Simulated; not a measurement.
# Charge state +1 of Zn_Ga in GaN (P6_3mc), part 2 of 2

One charge state (+1) of a substitutional impurity in GaN (P6_3mc), run in a cell of 72 host atoms with 1 Ga taken out and 1 Zn put in.

Plane-wave PAW DFT, r2SCAN; relaxation and single points of a defect supercell at fixed charge in a uniform background.

So far: Starting point; Relaxation, r2SCAN.

## 2. Relaxation, r2SCAN (continued)

Level of this step: plane-wave PAW DFT, r2SCAN; relaxation of all atoms of a defect supercell at fixed charge in a uniform background; PAW set soft_1.

Step by step:

```tsv
step	energy less that of the first step (eV)	largest force component (eV/Å)
1	0.0000	2.0475
2	-1.5619	1.1801
3	-1.9864	0.8953
4	-2.0931	0.2513
5	-2.0974	0.1345
6	-2.1010	0.0128
7	-2.1010	0.0129
```

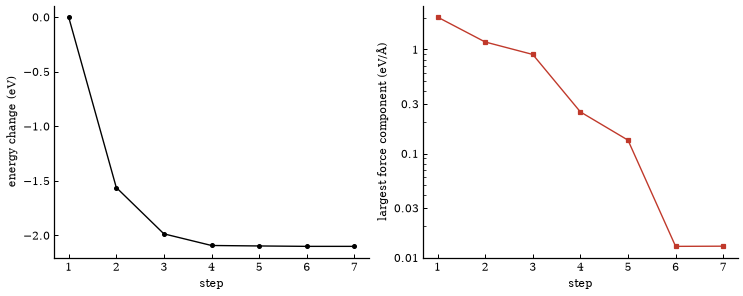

Energy and largest force along the relaxation.

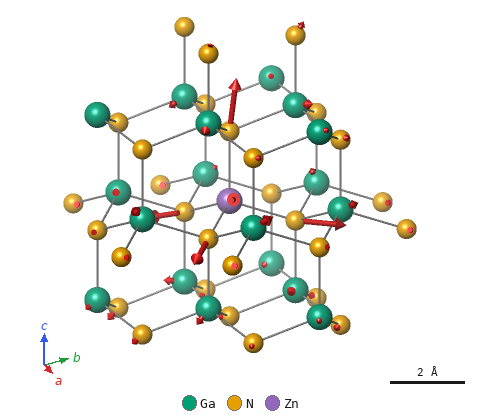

Displacements in the relaxation from the typed sites near the centre, exaggerated, the mean shift taken out; the longest in the cell stands for 0.06 Å.

The atoms that moved most (Å, from the sites as typed, ahead of the random displacement, the mean shift of all atoms taken out):

```tsv
atom	dx	dy	dz	length
N40	0.004	0.007	0.061	0.061
N43	0.006	0.055	-0.007	0.056
N11	-0.041	-0.032	-0.015	0.055
N35	0.043	-0.025	-0.017	0.052
Zn34	-0.030	0.012	-0.006	0.032
Ga58	-0.008	0.017	0.006	0.020
Ga26	-0.015	-0.004	0.005	0.016
Ga45	0.010	0.010	0.003	0.014
```

The largest force component ends at 0.0129 eV/Å, within the tolerance of 0.02 eV/Å. The energy fell by 2.10 eV, counted from the randomly displaced start.

Neighbours of Zn34 at the end:

```tsv
atom	distance (Å)
N11	1.979
N43	1.988
N40	2.020
N35	2.026
Ga10	3.153
Ga42	3.160
Ga41	3.161
Ga9	3.165
Ga13	3.169
Ga2	3.182
Ga45	3.183
Ga66	3.197
Ga33	3.202
Ga26	3.204
Ga58	3.205
Ga37	3.205
```

## 3. Single point

The relaxed structure is kept and the sampling changed to a 2×2×2 shifted mesh. This run also reports how far each state near the gap is spread, and the spin density at the nuclei.

The sampling is now a 2×2×2 shifted mesh.

qp1_M2.point/input.yaml reads:

```yaml
crystal:
  checkpoint: "../qp1_M2.relax.run"
  host: checkpoint
total_charge: 1
basis:
  ecutwfc: 500
  xc_grid: 2
hamiltonian:
  xc: r2scan
  pseudopotentials: { kind: paw, paw: { folder: soft_1 } }
kpoints:
  mp_grid: { grid: [2, 2, 2], shift: [0.5, 0.5, 0.5] }
magnetization:
  spin_polarized: true
  initial_magnetization: 2
  spin_locking: { lock_magnetization: hard }
scf:
  occupations: { method: fermi_dirac, width: 0.01 }
  max_iter: 60
output:
  forces: true
  eigenvalues: true
  charged_corrections:
    epsilon: [5.83, 5.83, 6.02]
    static_epsilon: [10.1, 10.1, 11.19]
    defect_position: [0.444444, 0.555556, 0.499553]
  eigenstates: { localisation: true }
  populations: true
  efg: {}
  band_densities: [{ bands: [v1, v1] }, { bands: [c1, c1] }]
  write_density: true
  write_potential: true
  volumetric_format: npy
  elf: true
checkpoint:
  read: "../qp1_M2.relax.run"
  write: "../qp1_M2.point.run"
  compress: false
  write_wavefunctions: false
  write_every: 100000
```

Run with:

```sh
dft run input.yaml --threads 4 --pin off --max-ram 15073MiB --backend cpu --events-out ev --progress --plain --runs-dir out
```

Numbers of over 12 decimals in the logs are rounded to 6 here.

What it wrote:

```text
[...]
crystal.checkpoint: the structure is that of <dir>, a `relax` run, at its step 7: its result, under r2scan at a charge of 1 e; 72 atoms read, 0 with a starting moment; crystal.structure_sha256 for this input is
[...]
Crystal: 72 atoms, lattice volume = 818.845 Å³
Basis set: ecut = 500 eV, 20899 PW (Γ), exchange–correlation on 144×144×160 points (8 copies of the dense FFT grid, shifted against one another)
Bands: 396, of which v1, the nominal top of the filled ones, is band 323 counted from 1 (322 counted from 0)
Symmetry: 1 space group operations
[...]
k-points: 4 of 8 (time reversal used)
[...]
Stability of the state it starts from, as read at its close in the collinear treatment: not read, because the mixer in use, unlike msr1, does not test its closes by its own steps (another_mixer); its run was given moments
Starting moments: Σ|m| = 2 μB on 72 of 72 sites; this step starts from the density that it was given
[...]
SCF iter  12: F=-149892.109987 eV  HF=-149892.109987 eV  |F-HF|=8.32e-9  |Δ(HF+E_count)|=   5.56e-8  Δρ=1.39e-6 (↑1.39e-6 ↓1.35e-6)  dr2=4.01e-8  dr2_τ=3.30e-10  dr2_m=6.37e-10  M=2.000 μB ∫|m|=2.386 μB  ethr=1.55e-11  ⟨swp⟩=7.0  Hψ=16879  notcnv=0
SCF 1 converged in 12 iterations: F = -149892.109987 eV  dr2 = 4.01e-8
[...]
this state was not tested for a lower state beside it, because the mixer in use, unlike msr1, does not test its closes by its own steps (another_mixer; see scf.mixing.algorithm and scf.lower_state_search)
SCF converged after 12 iterations
Magnetization: 2.0000 μB (324.0000 up, 322.0000 down)
Absolute magnetization: 2.3884 μB (∫|ρ↑−ρ↓|, with the PAW one-centre terms)
[...]
Per-site moments (μB) at R_I (Å): [(0.000582544, 0.801736), (0.00236278, 0.791763), (0.030513, 0.799251), [... 69 left out ...]
Free energy (F): -149892.109987 eV
[...]
Internal energy: -149892.109949 eV  (E = F + TS)
E sigma→0 (E₀):  -149892.109968 eV
Entropy (-TS):   -0.000038 eV (-0.001 meV/atom)
Fermi energy:    9.268010 (↑ 10.961887, ↓ 9.180238) eV
[...]
--- Forces (eV/Å), atoms counted from 1 ---
  atom   1  Ga     0.02851512     0.00558744     0.00812262
  atom   2  Ga     0.15666956    -0.03115582     0.09728894
  [... 8 atoms left out ...]
  atom  11  N     -0.16652068     0.04976194    -0.06823638
  [... 1 atom left out ...]
  atom  13  Ga     0.09844262     0.12793472     0.06461953
  [... 12 atoms left out ...]
  atom  26  Ga     0.08437160     0.12882020    -0.01794563
  [... 7 atoms left out ...]
  atom  34  Zn     0.23983257    -0.06824122     0.12391506
  atom  35  N     -0.03803355     0.00401311    -0.02333525
  [... 1 atom left out ...]
  atom  37  Ga    -0.13733221     0.09402164     0.01076959
  [... 2 atoms left out ...]
  atom  40  N     -0.01293638    -0.09447466    -0.02713918
  atom  41  Ga    -0.07303815     0.05367436     0.06866140
  [... 1 atom left out ...]
  atom  43  N     -0.10016862     0.05078974    -0.14516718
  [... 14 atoms left out ...]
  atom  58  Ga    -0.01725346    -0.15698286    -0.03372070
  [... 14 atoms left out ...]
  max |Σ_I F_I| component: 1.14e-2 eV/Å
--- PAW observables at the nuclei: V_zz in 10²¹ V/m², potentials from the cell's mean, atoms counted from 1 ---
  [... 20 lines on atoms farther from the defect left out ...]
  atom  11  N  V_zz =    -0.284905   η = 0.7469   by run symmetry: allowed
            electrostatic potential = -517.782496 V   contact ρ = 1412.824439 e/Å³   contact ρ_s (e/Å³): all electrons +0.169550, valence +0.377438
  [... 2 lines on atoms farther from the defect left out ...]
  atom  13  Ga V_zz =    +1.589256   η = 0.3908   by run symmetry: allowed
[...]
atom  26  Ga V_zz =    -1.137921   η = 0.9591   by run symmetry: allowed
[...]
atom  34  Zn V_zz =    -2.070218   η = 0.9211   by run symmetry: allowed
[...]
atom  35  N  V_zz =    +0.738478   η = 0.2241   by run symmetry: allowed
[...]
atom  37  Ga V_zz =    +1.523802   η = 0.1564   by run symmetry: allowed
[...]
atom  40  N  V_zz =    +0.601875   η = 0.2400   by run symmetry: allowed
[...]
atom  41  Ga V_zz =    +0.748481   η = 0.6568   by run symmetry: allowed
[...]
atom  43  N  V_zz =    -0.212240   η = 0.8828   by run symmetry: allowed
[...]
atom  58  Ga V_zz =    +1.355947   η = 0.8854   by run symmetry: allowed
[...]
F Makov-Payne    = n/a  (the rows are of the electrons' constant alone; dft place-levels tells what screens the charge)
[...]
--- Band table (eV; the first three rows and the last of 8) ---
[...]
[... further k-points left out ...]
--- Löwdin populations: 72 sites ---
  site symbol       q [e]    m [muB]
     0     Ga     12.1387    -0.0061
     1     Ga     12.1532    -0.0133
  [... 8 atoms left out ...]
    10      N      5.9170     0.1960
  [... 1 atom left out ...]
    12     Ga     12.1553    -0.0131
  [... 12 atoms left out ...]
    25     Ga     12.1540    -0.0147
  [... 7 atoms left out ...]
    33     Zn     10.4486     0.0324
    34      N      5.8889     0.2561
  [... 1 atom left out ...]
    36     Ga     12.1531    -0.0128
  [... 2 atoms left out ...]
    39      N      5.8949     0.2393
    40     Ga     12.1545    -0.0125
  [... 1 atom left out ...]
    42      N      5.9107     0.2113
  [... 14 atoms left out ...]
    57     Ga     12.1532    -0.0147
  [... 14 atoms left out ...]
  spilling = 0.001902 (of n_electrons = 646.000000)
--- Band densities, each state counted as filled ---
  window                                       electrons  max residual (eV)  cut levels
  bands: [v1, v1]                    1.000000 + 1.000000             1.4e-4           0
  bands: [c1, c1]                    1.000000 + 1.000000             1.7e-4           0
```

Elapsed: 7.4 min, on 4 threads of Arm Neoverse V2, shared host; peak memory 8.1 GiB.

Under r2SCAN at a 2×2×2 shifted mesh the largest force component on this structure is 0.24 eV/Å, so it isn't at rest in these settings.

States next to the filling edge at the first k-point, on the run's own zero (eigenstates.tsv). The participation number counts the atoms that a state is spread over, of 72; bands count from 0.

```tsv
spin	band	energy (eV)	occupation	participation	largest share on	share
down	316	8.604	1.00	39.1	N43	0.06
down	317	8.780	1.00	41.0	N39	0.05
down	318	8.831	1.00	41.0	N63	0.04
down	319	8.907	1.00	42.7	N11	0.05
down	320	8.973	1.00	41.6	N71	0.04
down	321	9.009	1.00	31.1	N11	0.10
down	322	9.262	0.00	18.6	N40	0.17
down	323	9.336	0.00	15.7	N35	0.19
down	324	13.319	0.00	69.1	N24	0.02
down	325	14.103	0.00	60.2	N63	0.02
down	326	14.139	0.00	60.3	N36	0.03
up	318	8.747	1.00	41.0	N35	0.04
up	319	8.781	1.00	43.2	N11	0.06
up	320	8.836	1.00	39.8	N35	0.07
up	321	8.853	1.00	39.1	N40	0.06
up	322	9.058	1.00	41.8	N40	0.07
up	323	9.102	1.00	42.0	N35	0.07
up	324	13.265	0.00	69.3	N24	0.02
up	325	14.056	0.00	60.1	N19	0.02
up	326	14.079	0.00	60.3	N36	0.03
up	327	14.401	0.00	66.2	Ga53	0.03
up	328	14.407	0.00	63.6	Ga18	0.03
```

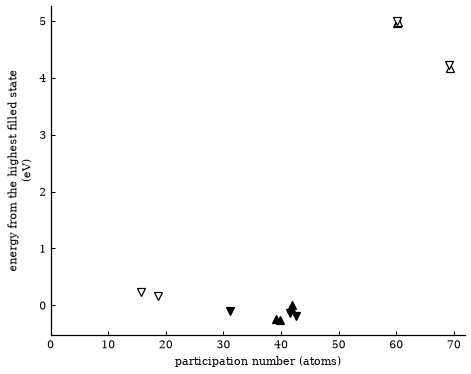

States next to the filling edge at the first k-point: energy against spread. Filled marks are occupied, open marks empty; triangles up and down are the spins.

Under r2SCAN at the first k-point of a 2×2×2 shifted mesh, the highest filled state is spin up, spread over 42 of 72 atoms, and the lowest empty one, 0.16 eV above it, is spin down, spread over 19 of 72 atoms.

Löwdin populations of the atoms near the centre, and their excess over far atoms of the same element, which can also hold differences between inequivalent host sites (the log counts sites from 0):

```tsv
atom	distance from the centre (Å)	electrons	excess
Zn34	0.03	10.449	-
N11	2.00	5.917	0.115
N35	2.00	5.889	0.087
N43	2.00	5.911	0.108
N40	2.01	5.895	0.093
Ga13	3.17	12.155	0.017
Ga41	3.18	12.154	0.016
Ga58	3.18	12.153	0.015
```

The largest moments in the atoms' spheres: N35 0.18, N40 0.17, N43 0.15, N11 0.14, Zn34 0.08, N27 0.07 μB.

Isotropic hyperfine couplings from the contact spin densities (Fermi contact term with core polarisation, no dipolar part), the largest:

```tsv
atom	isotope	distance from the centre (Å)	contact spin density (e/Å³)	A (MHz)
Ga26	69Ga	3.18	-0.600	-47.8
Ga58	69Ga	3.18	-0.597	-47.6
Ga42	69Ga	3.18	-0.564	-45.0
Ga33	69Ga	3.19	-0.554	-44.1
Ga10	69Ga	3.18	-0.547	-43.6
Ga66	69Ga	3.19	-0.542	-43.2
Ga2	69Ga	3.19	-0.527	-42.0
Ga37	69Ga	3.18	-0.515	-41.0
Ga13	69Ga	3.17	-0.509	-40.6
Ga45	69Ga	3.18	-0.505	-40.2
```

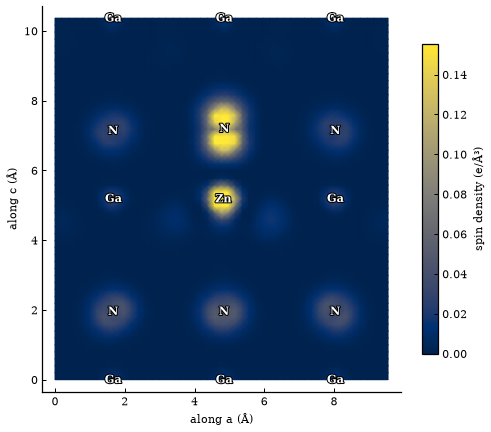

Spin density in the ac plane at fractional y = 0.556, through the centre, with atoms of Ga and N and Zn within 0.45 Å of it.

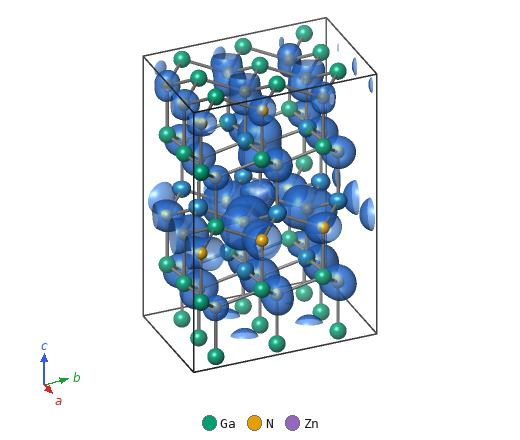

Surface of spin density = 0.008 e/Å³, which holds about 70 % of the integral of its size.

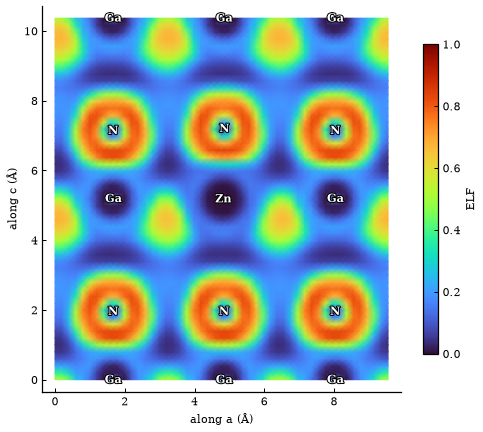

ELF in the ac plane at fractional y = 0.556, through the centre, with atoms of Ga and N and Zn within 0.45 Å of it. It is the smooth field of the valence electrons, not physical close to the nuclei.

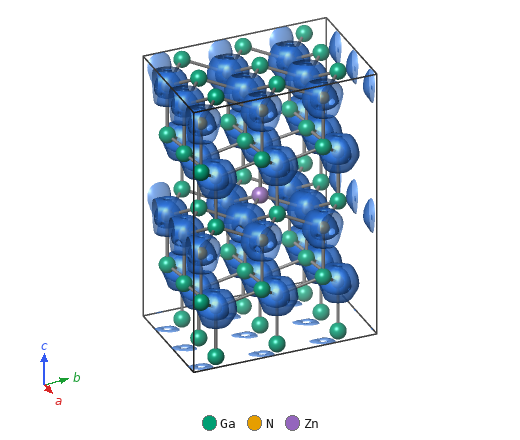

Surface of ELF = 0.77.

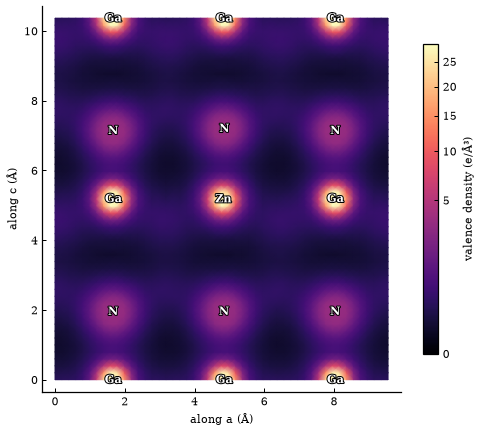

Valence density in the ac plane at fractional y = 0.556, through the centre, with atoms of Ga and N and Zn within 0.45 Å of it. It is the smooth field of the valence electrons, not physical close to the nuclei. The colour scale is stretched toward low values.

From the caveats of place-levels on the r2SCAN run of this state at a 2×2×2 shifted mesh, each cut to its opening words:

- charge +1 (2 μB): it parts from the run at its places by a charge that spreads by about 3 Å along one vector (1.8 Å or more is wide), by its potential at epsilon [5.83, 5.83, [...]
- charge +1 (2 μB): its moments are held at its close (magnetization.spin_locking), by a field of 0.013 eV a Bohr magneton, and its energy and levels are of the state that this [...]
- charge +1 (2 μB): flagged: stability check not made

## 4. What came out

| Quantity | Value |
| --- | --- |
| charge | +1 |
| total moment | 2.00 μB, locked in the input |
| energy gained in the first finished relaxation of this state as set up | 2.10 eV, from the randomly displaced start |
| largest displacement from the ideal sites | 0.06 Å |
| neighbours of Zn34 | N 1.98, N 1.99, N 2.02, N 2.03, Ga 3.15, Ga 3.16, Ga 3.16, Ga 3.16, Ga 3.17, Ga 3.18, Ga 3.18, Ga 3.20, Ga 3.20, Ga 3.20 Å |
| move of Zn34 off its site | 0.03 Å |
| highest filled state at the first k-point | spin up, spread over 42 of 72 atoms |
| lowest empty state at the first k-point | 0.16 eV above it, spin down, spread over 19 of 72 atoms |
| largest moment in an atom's sphere | 0.18 μB on N35; 1 other comes within a tenth of that |

In words: At charge +1 the cell relaxes by 2.10 eV from its start (a figure that depends in part on that start) in its first finished relaxation; after the last one (r2SCAN) atoms stand up to 0.06 Å from the ideal sites; at the first k-point the highest filled state is spread over 42 of 72 atoms and the lowest empty one lies 0.16 eV above it. place-levels (r2SCAN) holds charge +1 at 0 μB (lowest) and 2 μB (0.04 eV over the lowest), and puts (+1/0) at -0.01 eV (with band filling) above the valence top, with a gap of 2.35 eV. The energy fell by 2.101 eV from the randomly displaced start; against the sites as typed, N40 ends farthest off, by 0.06 Å, once the mean shift is taken out. Under r2SCAN the spin or a carrier reads as spread out; as far as it is, those hyperfine couplings shrink as the cell grows and aren't those of a centre alone. Limits: r2SCAN makes the gap too small and tends to spread out bound carriers; force components of up to 0.24 eV/Å remain in a run at the final settings.

[Logs are printed without paths, hosts, clocks, repeated set-up lines and the standing remarks that a program may print on its own settings, such as how far it seeks lower states.]

[Hosts, paths, dates, database ids (printed as entryN), source tags and the programs' standing remarks are cut or masked in the printed files.]

[A defect's name tells the site on which it was built; relaxed atoms can leave that site.]

[For some hosts the program warned that the k-mesh of the response run may be too coarse for force constants and the static dielectric constant; such warnings are not shown here.]
